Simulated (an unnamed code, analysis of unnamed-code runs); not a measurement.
# V_H in monolayer AlHO2: energy, spin and levels, part 3 of 3

Question: what does V_H cost in monolayer AlHO2, which spin state does it take, and where do its states lie against the vacuum level? Model: a cell of 96 host atoms with 1 H taken out, with vacuum above and below.

unnamed code; plane-wave PAW DFT, PBEsol; supercells relaxed in a periodic cell with vacuum, the primitive cell and the final single points with the Coulomb interaction cut along the normal.

So far. Step 4 (Band edges against the vacuum level): The band edges were searched for over the zone, on the density of this mesh. The valence top lies 5.71 eV and the conduction bottom 1.36 eV below the vacuum level: a gap of 4.35 eV. Step 5 (Relaxing the neutral defect): With the common shift of the atoms taken out, the largest displacement is 0.17 Å, and the sheet with its defect is 0.07 Å thicker than the perfect one.

### Step 6. Energies and states on the vacuum scale

Level of this step: plane-wave PAW DFT, PBEsol, Coulomb cut-off along the normal; single point of a defect in a monolayer on the structure relaxed with PBEsol (unnamed code).

Single points with the cut-off give energies without the images along the normal, and levels against the vacuum; the images in the plane remain.

The cell differs from the one that the last finished run ended in (c 19.000 → 37.000 Å).

The input, q0_M1.point.pbesol/input.yaml:

```yaml
crystal:
  lattice:
    - [11.52474443, 0.0, 0.0]
    - [0.0, 10.97845583, 0.0]
    - [0.0, 0.0, 37.0]
  atoms:
    - { symbol: Al, position: [7.374e-05, 0.01038847, 0.47726515] }
    - { symbol: Al, position: [0.12519204, 0.17691178, 0.52301848] }
[... 8 atom lines left out ...]
    - { symbol: H, position: [0.25353679, 0.44427845, 0.57255039] }
[... 22 atom lines left out ...]
    - { symbol: Al, position: [0.37507754, 0.51027823, 0.52269151] }
[... 2 atom lines left out ...]
    - { symbol: O, position: [0.50008433, 0.52464051, 0.55428329] }
    - { symbol: O, position: [0.37626681, 0.34363037, 0.51378943] }
[... 18 atom lines left out ...]
    - { symbol: Al, position: [0.62507888, 0.51025613, 0.52269742] }
[... 4 atom lines left out ...]
    - { symbol: O, position: [0.62389022, 0.34363075, 0.51378886] }
[... 32 atom lines left out ...]
    - { symbol: O, position: [0.87551832, 0.67616882, 0.44366224] }
  periodic: [true, true, false]
basis:
  ecutwfc: 420
  xc_grid: 2
hamiltonian:
  xc: pbesol
kpoints:
  mp_grid: { grid: [1, 1, 1] }
magnetization:
  spin_polarized: true
  initial_magnetization: 1
  spin_locking: { lock_magnetization: hard }
scf:
  occupations: { method: fixed }
  max_iter: 80
output:
  forces: true
  eigenvalues: true
  eigenstates: { localisation: true }
  populations: true
  band_densities: [{ bands: [v1, v1] }, { bands: [c1, c1] }]
  dos: { e_range: [-4, 4], de: 0.05, method: smearing }
  write_density: true
  write_potential: true
  volumetric_format: npy
checkpoint:
  write: "../q0_M1.point.pbesol.run"
  compress: false
  write_wavefunctions: false
  write_every: 100000
```

Command:

```
$ dft run input.yaml --threads 4 --pin off --max-ram 15073MiB --backend cpu --events-out ev --progress --plain --runs-dir out
```

Numbers of over 12 decimals in the logs are rounded to 6 here.

The program printed:

```text
[...]
Crystal: 95 atoms, lattice volume = 4681.384 Å³
Basis set: ecut = 420 eV, 91561 PW (Γ), exchange–correlation on 160×150×500 points (8 copies of the dense FFT grid, shifted against one another)
Bands: 287, of which v1, the nominal top of the filled ones, is band 192 counted from 1 (191 counted from 0)
Symmetry: 1 space group operations
[...]
k-points: 1
[...]
Starting moments: Σ|m| = 1 μB on 95 of 95 sites
[...]
SCF iter   1: F=—  HF=-40034.056972 eV  |F-HF|=—  |Δ(HF+E_count)|=         —  Δρ=3.40e-2 (↑3.34e-2 ↓3.40e-2)  dr2=2.13e2  dr2_m=1.13e0  M=1.000 μB ∫|m|=1.038 μB  β_m=0.30  ethr=3.10e-3  ⟨swp⟩=7.0  Hψ=2761  notcnv=0  defer=178
[...]
SCF iter  18: F=-39964.840097 eV  HF=-39964.840097 eV  |F-HF|=1.28e-9  |Δ(HF+E_count)|=   5.46e-9  Δρ=3.11e-7 (↑1.49e-7 ↓3.11e-7)  dr2=1.55e-9  dr2_m=1.78e-9  M=1.000 μB ∫|m|=1.088 μB  ethr=1.48e-11  ⟨swp⟩=11.5  Hψ=3895  notcnv=0
SCF 1 converged in 18 iterations: F = -39964.840097 eV  dr2 = 1.55e-9
[...]
SCF converged after 18 iterations
[...]
Magnetization: 1.0000 μB (192.0000 up, 191.0000 down)
Absolute magnetization: 1.0895 μB (∫|ρ↑−ρ↓|, with the PAW one-centre terms)
[...]
Per-site moments (μB) at R_I (Å): [(-6.455336516029764e-6, 0.765474), (7.37787910101575e-6, 0.766623), (-4.3464373938322895e-6, 0.400729), [... 92 left out ...]
Free energy (F): -39964.840097 eV
[...]
Internal energy: -39964.840097 eV  (E = F + TS)
E sigma→0 (E₀):  -39964.840097 eV
Fermi energy:    -5.785733 (↑ -5.800565, ↓ -5.785733) eV
[...]
--- Forces (eV/Å), atoms counted from 1 ---
  atom   1  Al    -0.00013735     0.00142943     0.01109414
  atom   2  Al     0.00154843     0.00107178     0.01131952
  [... 8 atoms left out ...]
  atom  11  H     -0.00692689     0.00337341     0.00108239
  [... 2 atoms left out ...]
  atom  14  O      0.00254374    -0.00135970    -0.00529323
  [... 15 atoms left out ...]
  atom  30  O      0.00037842    -0.00049779    -0.00927192
  [... 3 atoms left out ...]
  atom  34  Al    -0.00060829    -0.00335397     0.00537394
  [... 2 atoms left out ...]
  atom  37  O     -0.00104345     0.00331338    -0.00058333
  atom  38  O      0.00035064     0.00287243    -0.00443851
  [... 18 atoms left out ...]
  atom  57  Al     0.00232609    -0.00095507     0.00427298
  atom  58  H      0.00690872     0.00332196     0.00042417
  [... 2 atoms left out ...]
  atom  61  O     -0.00337285    -0.00118760    -0.00547751
  atom  62  O     -0.00070109     0.00155860    -0.00482812
  [... 33 atoms left out ...]
  max |Σ_I F_I| component: 7.59e-5 eV/Å
--- Band table (eV) ---
[...]
° read free of the cell's end (the report's vacuum.weakly_bound_levels)
  °? not known for the slab's own: over its row's bound_up_to_ev there, or no deeper under its free states than its continued_xc_part_ev in size
--- Löwdin populations: 95 sites ---
  site symbol       q [e]    m [muB]
     0     Al      1.7207    -0.0001
     1     Al      1.7182    -0.0000
  [... 8 atoms left out ...]
    10      H      0.5863     0.0000
  [... 2 atoms left out ...]
    13      O      6.7299     0.0000
  [... 15 atoms left out ...]
    29      O      6.7242     0.0003
  [... 3 atoms left out ...]
    33     Al      1.7219    -0.0156
  [... 2 atoms left out ...]
    36      O      6.5148     0.7736
    37      O      6.7984     0.0264
  [... 18 atoms left out ...]
    56     Al      1.7219    -0.0156
    57      H      0.5863     0.0000
  [... 2 atoms left out ...]
    60      O      6.7299     0.0000
    61      O      6.7984     0.0263
  [... 33 atoms left out ...]
  spilling = 0.009078 (of n_electrons = 383.000000)
--- Band densities, each state counted as filled ---
  window                                       electrons  max residual (eV)  cut levels
  bands: [v1, v1]                    1.000000 + 1.000000             3.5e-4           0
  bands: [c1, c1]                    1.000000 + 1.000000             4.3e-4           0
```

The job ended after 3.3 min (4 threads of Arm Neoverse V1, shared host; peak memory 6.9 GiB; 13 min of CPU time).

With the cut-off the largest force on the relaxed structure is 0.015 eV/Å, so the structure stays at rest.

From eigenstates.tsv, first k-point; energies on the run's zero. The participation number counts the atoms that a state is spread over, of 95; bands count from 0.

| spin | band | energy (eV) | occupation | participation | largest share on | share |
| --- | --- | --- | --- | --- | --- | --- |
| down | 185 | -6.548 | 1.00 | 26.7 | O29 | 0.08 |
| down | 186 | -6.530 | 1.00 | 26.9 | O36 | 0.08 |
| down | 187 | -6.530 | 1.00 | 18.3 | O30 | 0.17 |
| down | 188 | -6.503 | 1.00 | 29.9 | O70 | 0.06 |
| down | 189 | -6.236 | 1.00 | 3.3 | O37 | 0.46 |
| down | 190 | -5.786 | 1.00 | 28.1 | O36 | 0.04 |
| down | 191 | -5.584 | 0.00 | 2.0 | O37 | 0.69 |
| down | 192 | -1.383 | 0.00 | 41.5 | H20 | 0.04 |
| down | 193 | -0.908 | 0.00 | 33.0 | H90 | 0.06 |
| down | 194 | -0.160 | 0.00 | 29.6 | H43 | 0.05 |
| down | 195 | -0.148 | 0.00 | 23.4 | H67 | 0.09 |
| up | 186 | -6.558 | 1.00 | 19.5 | O92 | 0.12 |
| up | 187 | -6.549 | 1.00 | 40.3 | O6 | 0.06 |
| up | 188 | -6.536 | 1.00 | 16.3 | O30 | 0.19 |
| up | 189 | -6.535 | 1.00 | 17.5 | O36 | 0.14 |
| up | 190 | -6.428 | 1.00 | 8.6 | O36 | 0.25 |
| up | 191 | -5.801 | 1.00 | 28.0 | O36 | 0.04 |
| up | 192 | -1.386 | 0.00 | 41.7 | H20 | 0.04 |
| up | 193 | -0.911 | 0.00 | 33.2 | H90 | 0.06 |
| up | 194 | -0.161 | 0.00 | 29.7 | H43 | 0.05 |
| up | 195 | -0.150 | 0.00 | 23.7 | H67 | 0.09 |
| up | 196 | -0.073 | 0.00 | 18.0 | H35 | 0.12 |

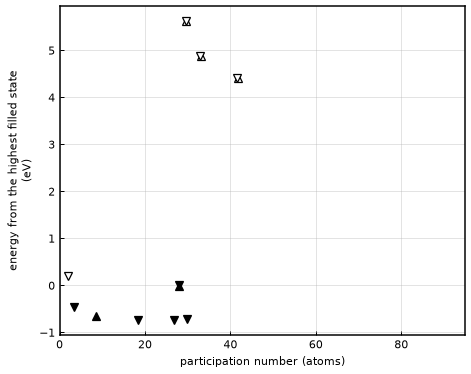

States next to the filling edge at the first k-point: energy against spread. Filled marks are occupied, open marks empty; triangles up and down are the spins.

Under PBEsol at the zone centre alone, the highest filled state is spin down, spread over 28 of 95 atoms, and the lowest empty one, 0.20 eV above it, is spin down, spread over 2 of 95 atoms.

Valence electrons by atom (Löwdin), nearest atoms first, with the excess over far atoms of the same element, which can also hold differences between inequivalent host sites (the log counts sites from 0):

```csv
atom,distance from the centre (Å),electrons,excess
O37,1.14,6.515,-0.247
Al34,2.43,1.722,0.002
Al57,2.43,1.722,0.002
O38,2.75,6.798,0.036
O62,2.75,6.798,0.036
H11,2.84,0.586,-0.006
H58,2.84,0.586,-0.006
O30,2.96,6.724,-0.038
```

The largest moments in the atoms' spheres: O37 0.61, O70 0.06, O46 0.06, O38 0.02, O62 0.02, O36 0.01 μB.

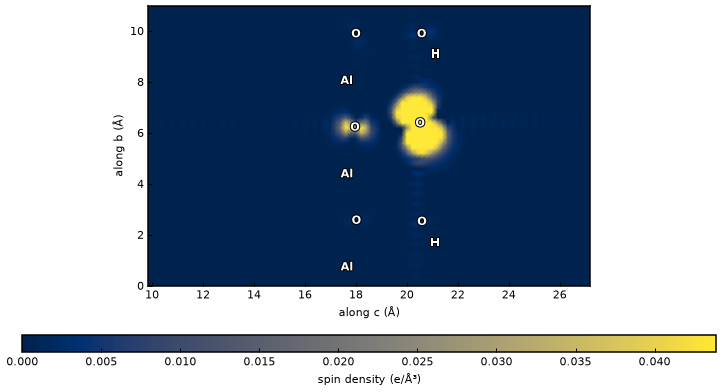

Spin density in the cb plane at fractional x = 0.500, through the centre, with atoms of H and O and Al within 0.45 Å of it. The far vacuum is left out of the map.

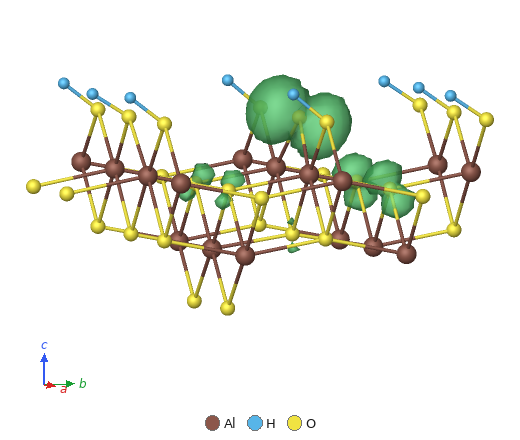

Surface of spin density = 0.038 e/Å³, which holds about 70 % of the integral of its size. Atoms within 5.5 Å of the centre are drawn.

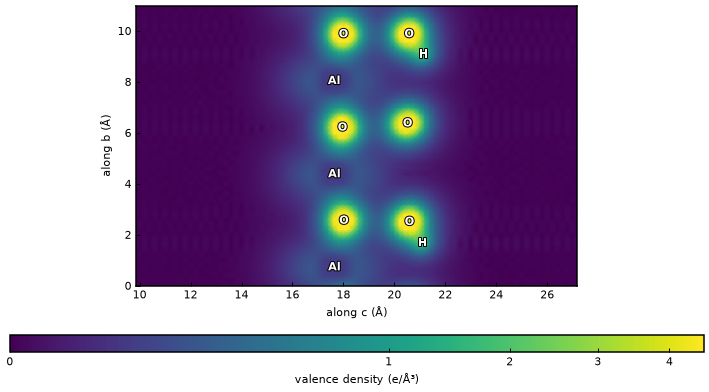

Valence density in the cb plane at fractional x = 0.500, through the centre, with atoms of H and O and Al within 0.45 Å of it. It is the smooth field of the valence electrons, not physical close to the nuclei. The colour scale is stretched toward low values. The far vacuum is left out of the map.

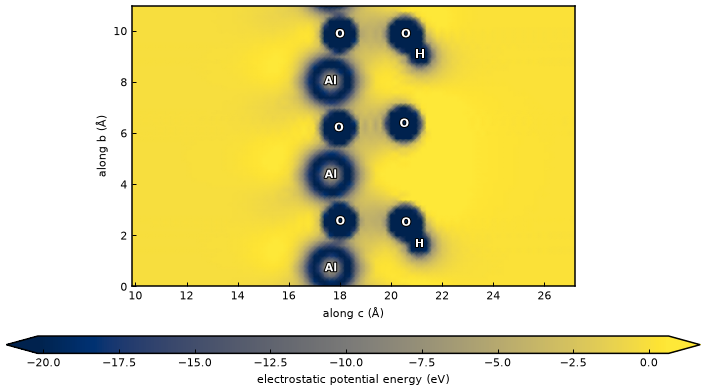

Electrostatic potential energy in the cb plane at fractional x = 0.500, through the centre, with atoms of H and O and Al within 0.45 Å of it. With pseudopotentials it is smooth inside the atoms' cores, unlike the true potential. The far vacuum is left out of the map.

Formation energy from total energies, with H (H2 molecule) as references:

```
total moment (μB)  formation energy (eV)
                1                   3.14
```

Levels in the gap that spread over about a quarter of the atoms at most (wider ones, and those within about 0.1 eV of an edge, are left out):

```
spin  occupation  above the perfect sheet's valence top (eV)  atoms it spreads over
down        0.00                                        0.13                    2.0
```

### Step 7. What came out

```json
{
 "valence top of the perfect sheet below vacuum": "5.71 eV",
 "gap of the perfect sheet (PBEsol)": "4.35 eV",
 "largest displacement, common shift taken out": "0.17 Å",
 "atoms nearest to the centre": "O 1.14, Al 2.43, Al 2.43, O 2.75, O 2.75, H 2.84, H 2.84 Å",
 "formation energy, elements as references (PBEsol)": "3.14 eV",
 "moment of the lowest state among those obtained": "1 μB",
 "levels over 0.1 eV inside the gap, on about a quarter of the atoms or fewer": "1"
}
```

**Reading.** Under PBEsol the neutral defect costs 3.14 eV against the perfect sheet and the elements' reference phases, with the moment held at 1 μB, the only one obtained. 1 localised Kohn–Sham level lies inside the gap, counting those on about a quarter of the atoms or fewer and clear of the band edges; the lowest empty one is 4.23 eV below the conduction bottom. Limits: the images lie 11.0 Å apart in the plane; semilocal functionals make the gap too small and spread bound carriers; Kohn–Sham levels are not transition levels, and excitons, strong in sheets, are left out; a free-standing sheet, no substrate.

[Logs are printed without paths, hosts, clocks, repeated set-up lines and the standing remarks that a program may print on its own settings, such as how far it seeks lower states.]

[Hosts, paths, dates, database ids (printed as entryN), source tags and the programs' standing remarks are cut or masked in the printed files.]

[Maps of the electrostatic potential energy from the unnamed code leave out the sawtooth potential of an applied field or a dipole correction, so their vacuum need not be flat.]
